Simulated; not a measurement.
**Field-gradient calculation of MgF₂**

- system: MgF₂ (Pa-3, 12 atoms in the cell)
- method: DFT, r2SCAN, plane-wave PAW, default files, scalar-relativistic, no spin polarisation

The structure derives from an entry of the Crystallography Open Database. It belongs to a series of runs on one base structure; here: functional r2SCAN. Figures and captions count atoms from 1; the log counts them from 0 in places.

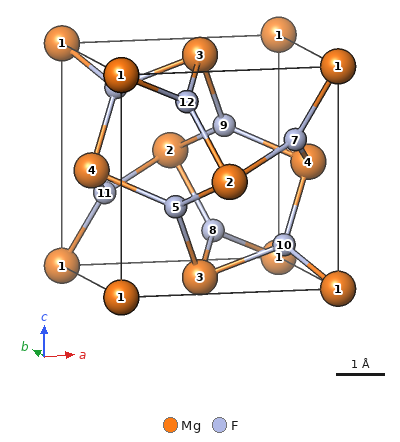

*The structure as given in the input (ball-and-stick view of the cell of the calculation, seen slightly off an axis; atoms are numbered from 1 in the order of the input).*

Near neighbours in the crystal (not all of them lie inside the picture): Mg has 6 F at 1.95 Å; F has 3 Mg at 1.95 Å.

### The input
```yaml
crystal:
  lattice:
    - [4.7615, 0.0, 0.0]
    - [0.0, 4.7615, 0.0]
    - [0.0, 0.0, 4.7615]
  atoms:
    - { symbol: Mg, position: [0.0, 0.0, 0.0] }
    - { symbol: Mg, position: [0.5, 0.0, 0.5] }
    - { symbol: Mg, position: [0.5, 0.5, 0.0] }
    - { symbol: Mg, position: [0.0, 0.5, 0.5] }
    - { symbol: F, position: [0.3451, 0.3451, 0.3451] }
    - { symbol: F, position: [0.1549, 0.6549, 0.8451] }
    - { symbol: F, position: [0.8451, 0.1549, 0.6549] }
    - { symbol: F, position: [0.6549, 0.8451, 0.1549] }
    - { symbol: F, position: [0.6549, 0.6549, 0.6549] }
    - { symbol: F, position: [0.8451, 0.3451, 0.1549] }
    - { symbol: F, position: [0.1549, 0.8451, 0.3451] }
    - { symbol: F, position: [0.3451, 0.1549, 0.8451] }
kpoints:
  mp_grid: { grid: [6, 6, 6] }
scf:
  occupations: { method: fermi_dirac, width: 0.01 }
hamiltonian:
  xc: r2scan
  pseudopotentials: { kind: paw }
output:
  forces: true
  stress: true
  populations: true
  efg: { quadrupole_moments_barn: { Mg: 0.1994 }, contact_densities: true }
```

Hardware: 1 thread of Arm Neoverse V2, 24 GiB of memory available, shared host.

Launched with:
```bash
dft run input.yaml --threads 1 --pin off --max-ram 3072MiB --backend cpu --events-out ev --progress --plain --runs-dir out
```

### Log
```
Engine: dft, aarch64-unknown-linux-gnu
Pseudopotentials: kind: paw
Pseudopotential: Mg, paw, valence charge 10, recommended cutoff 500 eV (meta_gga), Mg.paw
Pseudopotential: F, paw, valence charge 7, recommended cutoff 500 eV (meta_gga), F.paw
Functional definition: r2SCAN
  parameter k0 = 0.174
  parameter k1 = 0.065
  parameter a1 = 4.9479
  exchange = r2scan_x(k0 = k0, k1 = k1, a1 = a1)
  correlation = r2scan_c
Crystal: 12 atoms, lattice volume = 107.952 Å³
Basis set: ecut = 500 eV, 2777 PW (Γ), exchange–correlation on 144×144×144 points (64 copies of the dense FFT grid, shifted against one another)
Bands: 60, of which v1, the nominal top of the filled ones, is band 48 counted from 1 (47 counted from 0)
Symmetry: 24 space group operations
Space group: Pa-3 (ITA 205), of the structure as read, at distance tolerance 4.8e-5 Å
k-points: 24 of 216
Non-local potential: Mg, projectors of the file, l = 0: 3, l = 1: 2, l = 2: 1
Non-local potential: F, projectors of the file, l = 0: 2, l = 1: 2, l = 2: 1
PAW form: soft (Blöchl's): semilocal exchange-correlation on the pseudo side does not see the compensation charge
PAW frozen core: Mg, regenerated for the run's functional (the file was generated under x = pbe(κ = 0.804, μ = 0.2195149727645171), c = pbe(β = 0.06672455060314922))
PAW frozen core: F, regenerated for the run's functional (the file was generated under x = pbe(κ = 0.804, μ = 0.2195149727645171), c = pbe(β = 0.06672455060314922))
PAW one-centre angular grid: Mg, 302 points (default); XC on 224 Gauss nodes
PAW one-centre angular grid: F, 302 points (default); XC on 160 Gauss nodes
Initial density: superposition of atomic densities (neutral atoms: chi_scale 0, normalization atom), corrected by the library's trained network
Initial wavefunctions: pseudopotential atomic-orbital guess
Functional: x = r2scan, c = r2scan; τ floored in thin density (d = 2e-4 eV/Å³)
SCF iter   1: F=—  HF=-14204.979993 eV  |F-HF|=—  |Δ(HF+E_count)|=         —  Δρ=9.43e-3  dr2=6.01e-2  dr2_τ=3.49e-1  ethr=1.77e-3  ⟨swp⟩=7.1  Hψ=6280  notcnv=0  defer=20
preconditioner: auto → Resta (q_TF=auto, 2.675 Å⁻¹)  ε∞=2.6  [insulator: Δε(μ)=9.051 eV  Ē_g=22.470 eV  σ=0.010 eV  W_gap=1.00  n_scr=32 (ndim 8)  ℏωp=28.6 eV  f_vac=0.000  D(μ)=0.00/eV (n_scr^D=0)  ε∞_Penn≈2.6]
SCF iter   2: F=—  HF=-14205.264365 eV  |F-HF|=—  |Δ(HF+E_count)|=   2.84e-1  Δρ=4.53e-3  dr2=1.09e-2  dr2_τ=1.71e-3  ethr=6.26e-5  ⟨swp⟩=3.0  Hψ=2982  notcnv=0  defer=153
SCF iter   3: F=—  HF=-14205.264351 eV  |F-HF|=—  |Δ(HF+E_count)|=   1.42e-5  Δρ=1.20e-3  dr2=9.33e-4  dr2_τ=1.12e-4  ethr=1.14e-5  ⟨swp⟩=3.0  Hψ=2485  notcnv=0  defer=153
SCF iter   4: F=—  HF=-14205.264251 eV  |F-HF|=—  |Δ(HF+E_count)|=   1.00e-4  Δρ=2.47e-4  dr2=3.17e-5  dr2_τ=5.84e-6  ethr=9.72e-7  ⟨swp⟩=2.4  Hψ=2034  notcnv=0  defer=153
SCF iter   5: F=—  HF=-14205.264247 eV  |F-HF|=—  |Δ(HF+E_count)|=   4.32e-6  Δρ=5.19e-5  dr2=2.22e-6  dr2_τ=4.12e-7  ethr=3.30e-8  ⟨swp⟩=2.0  Hψ=1902  notcnv=0  defer=153
SCF iter   6: F=-14205.264247 eV  HF=-14205.264247 eV  |F-HF|=3.61e-8  |Δ(HF+E_count)|=   5.14e-7  Δρ=9.35e-6  dr2=4.95e-8  dr2_τ=2.04e-8  ethr=1.04e-10  ⟨swp⟩=9.6  Hψ=8003  notcnv=0
SCF 1 converged in 6 iterations: F = -14205.264247 eV  dr2 = 4.95e-8
  greatest PAW one-centre occupation: 1.000 electrons in one spin orbital (limit 2), on the Mg atom at site 2 (counted from 0), in its partial waves of l = 0
```

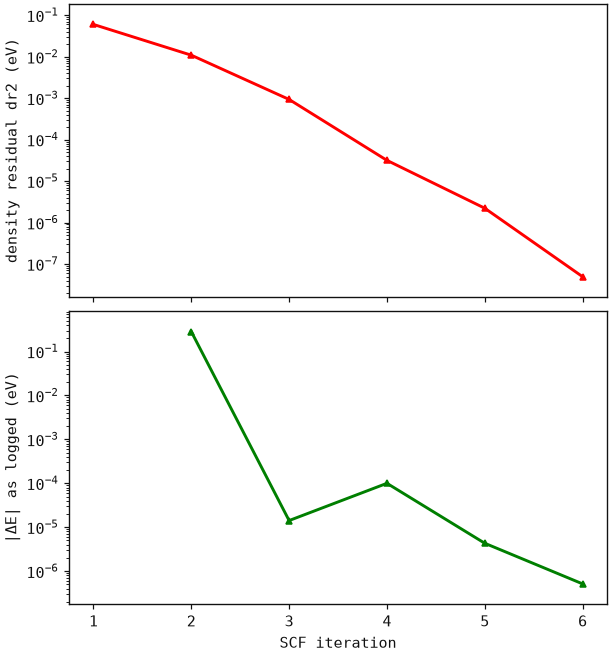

*Convergence of the self-consistent field: density residual dr2 and size of the energy change against the SCF iteration.*

The residual falls at every step.

```
SCF converged after 6 iterations
Free energy (F): -14205.264247 eV
Harris-Foulkes:  -14205.264247 eV  (|F-HF|=3.61e-8)
Internal energy: -14205.264247 eV  (E = F + TS)
E sigma→0 (E₀):  -14205.264247 eV
Fermi energy:    8.633142 eV
--- Per-component energies (eV) ---
  E_band       = -1538.139308
  E_kinetic    = 2000.928937
  E_local      = -9439.563256  (includes V_loc(G=0)·N_el)
  E_nonlocal   = 965.629785
  E_hartree    = 3345.288898
  E_xc         = -755.411562
  E_vxc        = -1104.409246  (∫ρ·V_xc dr)
  E_paw        = -2812.056555  (= ΣΔE_a)
  E_vpaw       = -729.838169  (= ΣTr[D̂ρ^β])
  E_aug_tail   = 0.007948  (compensation charges beyond the density's cutoff)
  E_vtau       = 78.521546  (kinetic-family band-sum trace: ∫τ·v_τ [+ j·A + Jᵃ·Aᵃ] dr)
  E_ewald      = -7509.732478
  E_core_change = -0.355965  (= ΣΔE_core)
  E_smearing   = -0.000000  (= −TS)
  E_closure    = -0.000000  (closes the sum)
  Σ components = -14205.264247   (vs F -14205.264247, Δ=0.00e0)
--- Forces (eV/Å), atoms counted from 1 ---
  atom   1  Mg     0.00000000    -0.00000000     0.00000000
  atom   2  Mg     0.00000000    -0.00000000    -0.00000000
  atom   3  Mg     0.00000000    -0.00000000     0.00000000
  atom   4  Mg     0.00000000    -0.00000000     0.00000000
  atom   5  F     -0.01280617    -0.01280617    -0.01280617
  atom   6  F      0.01280617     0.01280617    -0.01280617
  atom   7  F     -0.01280617     0.01280617     0.01280617
  atom   8  F      0.01280617    -0.01280617     0.01280617
  atom   9  F      0.01280617     0.01280617     0.01280617
  atom  10  F     -0.01280617    -0.01280617     0.01280617
  atom  11  F      0.01280617    -0.01280617    -0.01280617
  atom  12  F     -0.01280617     0.01280617    -0.01280617
  max |Σ_I F_I| component: 1.39e-17 eV/Å
--- Stress (GPa, compression-positive) ---
       15.633959      -0.000000       0.000000
       -0.000000      15.633959       0.000000
        0.000000       0.000000      15.633959
  P = ⅓ Tr σ = 15.6340 GPa (156.340 kbar)
--- PAW observables at the nuclei: V_zz in 10²¹ V/m², potentials from the cell's mean, atoms counted from 1 ---
  atom   1  Mg V_zz =    +1.488875   η = 0.0000   by run symmetry: allowed   C_q = +7.1786 MHz
            electrostatic potential = -1103.854912 V   contact ρ = 7781.381172 e/Å³
  atom   2  Mg V_zz =    +1.488875   η = 0.0000   by run symmetry: allowed   C_q = +7.1786 MHz
            electrostatic potential = -1103.854912 V   contact ρ = 7781.381172 e/Å³
  atom   3  Mg V_zz =    +1.488875   η = 0.0000   by run symmetry: allowed   C_q = +7.1786 MHz
            electrostatic potential = -1103.854912 V   contact ρ = 7781.381172 e/Å³
  atom   4  Mg V_zz =    +1.488875   η = 0.0000   by run symmetry: allowed   C_q = +7.1786 MHz
            electrostatic potential = -1103.854912 V   contact ρ = 7781.381172 e/Å³
  atom   5  F  V_zz =    -4.622000   η = 0.0000   by run symmetry: allowed
            electrostatic potential = -738.667763 V   contact ρ = 3118.368489 e/Å³
  atom   6  F  V_zz =    -4.622000   η = 0.0000   by run symmetry: allowed
            electrostatic potential = -738.667763 V   contact ρ = 3118.368489 e/Å³
  atom   7  F  V_zz =    -4.622000   η = 0.0000   by run symmetry: allowed
            electrostatic potential = -738.667763 V   contact ρ = 3118.368489 e/Å³
  atom   8  F  V_zz =    -4.622000   η = 0.0000   by run symmetry: allowed
            electrostatic potential = -738.667763 V   contact ρ = 3118.368489 e/Å³
  atom   9  F  V_zz =    -4.622000   η = 0.0000   by run symmetry: allowed
            electrostatic potential = -738.667763 V   contact ρ = 3118.368489 e/Å³
  atom  10  F  V_zz =    -4.622000   η = 0.0000   by run symmetry: allowed
            electrostatic potential = -738.667763 V   contact ρ = 3118.368489 e/Å³
  atom  11  F  V_zz =    -4.622000   η = 0.0000   by run symmetry: allowed
            electrostatic potential = -738.667763 V   contact ρ = 3118.368489 e/Å³
  atom  12  F  V_zz =    -4.622000   η = 0.0000   by run symmetry: allowed
            electrostatic potential = -738.667763 V   contact ρ = 3118.368489 e/Å³
--- Band table (eV; the first three rows and the last of 24) ---
  k-point 0: bands = ["-68.8980", "-68.8956", "-68.8956", "-68.8956", "-34.0634", "-34.0594", "-34.0594", "-34.0594", "-34.0274", "-34.0274", "-34.0274", "-34.0056", "-34.0056", "-34.0000", "-34.0000", "-34.0000", "-18.3823", "-17.2964", "-17.2964", "-17.2964", "-17.1641", "-17.1641", "-17.1641", "-16.6515", "0.1752", "0.1752", "0.1752", "0.7176", "0.7176", "0.7176", "1.1957", "1.1957", "1.5994", "1.5994", "1.5994", "2.8981", "3.0480", "3.0480", "3.0799", "3.0799", "3.0799", "3.1534", "3.1534", "3.1534", "3.6305", "4.1652", "4.1652", "4.1652", "13.0857", "18.9421", "18.9421", "18.9421", "20.3188", "20.3188", "20.3188", "21.4696", "21.4696", "21.4696", "21.5372", "21.5372"]
  k-point 1: bands = ["-68.8978", "-68.8957", "-68.8956", "-68.8956", "-34.0627", "-34.0589", "-34.0582", "-34.0578", "-34.0276", "-34.0267", "-34.0266", "-34.0075", "-34.0053", "-34.0021", "-34.0015", "-34.0004", "-18.3238", "-17.4203", "-17.2904", "-17.2781", "-17.1736", "-17.1275", "-17.1272", "-16.6859", "0.0794", "0.2409", "0.3672", "0.5713", "0.7589", "0.8073", "1.0573", "1.3432", "1.5854", "1.5960", "1.8250", "2.7260", "2.8583", "2.9962", "3.0499", "3.0684", "3.0905", "3.1529", "3.1937", "3.3203", "3.5885", "4.0642", "4.1217", "4.1511", "13.4270", "18.1187", "18.9227", "19.1176", "20.2395", "20.3484", "20.6379", "21.0153", "21.2270", "21.3330", "21.4564", "21.6359"]
  k-point 2: bands = ["-68.8973", "-68.8962", "-68.8956", "-68.8956", "-34.0609", "-34.0584", "-34.0555", "-34.0547", "-34.0273", "-34.0250", "-34.0240", "-34.0126", "-34.0066", "-34.0051", "-34.0044", "-34.0016", "-18.1594", "-17.6555", "-17.2690", "-17.2298", "-17.1997", "-17.1255", "-17.0323", "-16.7792", "-0.0160", "0.2601", "0.4491", "0.8669", "0.8780", "0.8796", "1.0066", "1.4631", "1.5172", "1.6548", "2.2381", "2.3805", "2.5575", "2.7452", "2.9577", "3.0578", "3.1058", "3.1146", "3.2302", "3.4004", "3.5983", "4.0002", "4.0209", "4.1127", "14.3177", "16.8267", "19.0004", "19.5260", "19.9330", "20.2723", "20.4151", "20.6501", "20.7566", "20.8324", "21.4950", "21.8675"]
  k-point 23: bands = ["-68.8962", "-68.8962", "-68.8962", "-68.8962", "-34.0635", "-34.0635", "-34.0635", "-34.0635", "-34.0211", "-34.0211", "-34.0211", "-34.0211", "-34.0000", "-34.0000", "-34.0000", "-34.0000", "-17.3578", "-17.3578", "-17.3578", "-17.3578", "-17.2832", "-17.2832", "-17.2832", "-17.2832", "0.5405", "0.5405", "0.5405", "0.5405", "1.4265", "1.4265", "1.4265", "1.4265", "2.0907", "2.0907", "2.0907", "2.0907", "2.6103", "2.6103", "2.6103", "2.6103", "2.9795", "2.9795", "2.9795", "2.9795", "3.6210", "3.6210", "3.6210", "3.6210", "18.1615", "18.1615", "18.1615", "18.1615", "18.5855", "18.5855", "18.5855", "18.5855", "21.6140", "21.6140", "21.6140", "21.6140"]
--- Löwdin populations: 12 sites ---
  site symbol       q [e]
     0     Mg      8.3341
     1     Mg      8.3341
     2     Mg      8.3341
     3     Mg      8.3341
     4      F      7.7876
     5      F      7.7876
     6      F      7.7876
     7      F      7.7876
     8      F      7.7876
     9      F      7.7876
    10      F      7.7876
    11      F      7.7876
  spilling = 0.003782 (of n_electrons = 96.000000)
```

### File populations.tsv
```
# site	symbol	l	j	q
# orbitals = lowdin
# n_electrons = 96.000000
# spilling = 0.003782
0	Mg	0_2S	-	1.997499
0	Mg	0_3S	-	0.336881
0	Mg	1_2P	-	5.999701
1	Mg	0_2S	-	1.997499
1	Mg	0_3S	-	0.336881
1	Mg	1_2P	-	5.999701
2	Mg	0_2S	-	1.997499
2	Mg	0_3S	-	0.336881
2	Mg	1_2P	-	5.999701
3	Mg	0_2S	-	1.997499
3	Mg	0_3S	-	0.336881
3	Mg	1_2P	-	5.999701
4	F	0_2S	-	1.921960
4	F	1_2P	-	5.865613
5	F	0_2S	-	1.921960
5	F	1_2P	-	5.865613
6	F	0_2S	-	1.921960
6	F	1_2P	-	5.865613
7	F	0_2S	-	1.921960
7	F	1_2P	-	5.865613
8	F	0_2S	-	1.921960
8	F	1_2P	-	5.865613
9	F	0_2S	-	1.921960
9	F	1_2P	-	5.865613
10	F	0_2S	-	1.921960
10	F	1_2P	-	5.865613
11	F	0_2S	-	1.921960
11	F	1_2P	-	5.865613
```

### Key numbers

| quantity | value |
| --- | --- |
| outcome | converged |
| space group (tolerance 0.01 Å) | Pa-3 (205) |
| electrons treated | 96 |
| free energy | −14205.2642 eV |
| Fermi energy | 8.633 eV |
| gap on the k-point mesh | 8.92 eV |
| pressure | 15.63 GPa |
| field gradient V_zz (10²¹ V/m²) | Mg 1.49, Mg 1.49, Mg 1.49, Mg 1.49, F −4.62, F −4.62, F −4.62, F −4.62 (the first 8 of 12 sites) |
| largest force (length of the vector) | 0.022 eV/Å |
| wall time | 24 s |
| peak memory | 0.59 GiB |

### Notes

The cell is under a pressure of 15.6 GPa at this level, so it is not at its equilibrium volume.
